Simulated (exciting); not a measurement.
Consider CaSe, space group Fm-3m.

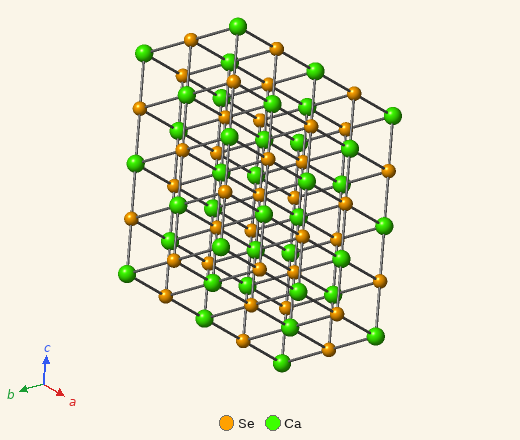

The structure (selenium orange, calcium green). 2×1×2 conventional cells are drawn. Some periodic images of atoms are drawn too.

```cif
data_structure
_symmetry_space_group_name_H-M 'P 1'
_symmetry_Int_Tables_number 1
_cell_length_a 4.1804
_cell_length_b 4.1804
_cell_length_c 4.1804
_cell_angle_alpha 60.000
_cell_angle_beta 60.000
_cell_angle_gamma 60.000
_cell_volume 51.66
loop_
_atom_site_label
_atom_site_type_symbol
_atom_site_fract_x
_atom_site_fract_y
_atom_site_fract_z
_atom_site_occupancy
Se1 Se 0.50000 0.50000 0.50000 1
Ca2 Ca 0.00000 0.00000 0.00000 1
```

Absorber: atom 2, with 6 Se at 2.96 Å (octahedral, site symmetry m-3m). Method: exciting, all-electron LAPW+lo, LDA, spinor conduction states, exchange and screened direct term (singlet BSE), 2×2×2 shifted k points, 30 conduction spinor bands, |G+q| up to 4.5 bohr⁻¹ (5 in the exchange term), full RPA screening with nempty = 48, Lorentzian half width 0.25 eV.

The database entry behind the starting cell differs from later determinations by our own check (0.1 to 0.3 % short, probably kX units), so it need not match the best structure at ambient conditions.

Question: Predict the Ca L₂,₃ near-edge structure at this level.

Bound core exciton? Yes on this mesh: the first bright state (over 5 % of the brightest) lies at -2.88 eV from the Kohn–Sham onset and at -3.58 eV from the lowest bare transition of its own mesh; weaker or dark states reach down to -3.49 eV. Maxima (height): -2.8 eV (0.21), -1.8 eV (1.00), 0.8 eV (0.34), 1.7 eV (0.90) and 6.2 eV (0.09).

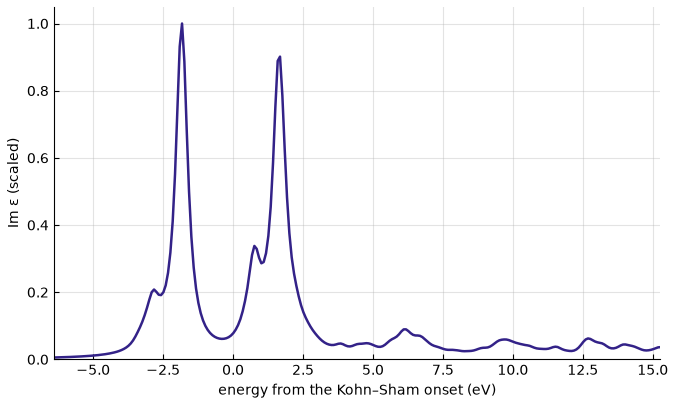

Energy from the Kohn–Sham onset, core level to the lowest empty state found on the meshes used; Im ε in relative units.

A mesh of 8 points doesn't converge binding energies, and the weak maxima beyond the white lines are largely noise of the mesh. The multiplet shape isn't converged in the kernel cutoffs, and the cutoff of the direct term wasn't varied. Measured L₃ and L₂ lines of such d⁰ ions are about equally strong. The zero comes from the unshifted 4×4×4 ground-state mesh; it is exact only where the band minimum lies on that mesh. The structure is a published determination, not relaxed.

Measured cost of this study's runs, whether or not they are used above (exciting, LDA, LAPW, spin-orbit, CaSe, 2 atoms), all on 4 MPI ranks of Arm Neoverse V1, shared host:

| run | k-mesh | empty bands | runs | wall time |
| --- | --- | --- | --- | --- |
| SCF | 4×4×4 | – | 2 | 33 to 34 s each |
| core-level BSE | 2×2×2 | 30 | 1 | 53 min |

Each time is that of one step. Some steps read the files of earlier runs, which need not all be listed here.

[Banner, clock and machine lines of the logs are left out without a mark of their own.]

[Logs are printed without paths, hosts, clocks, repeated set-up lines and the standing remarks that a program may print on its own settings, such as how far it seeks lower states.]

[Hosts, paths, dates, database ids (printed as entryN), source tags and the programs' standing remarks are cut or masked in the printed files.]
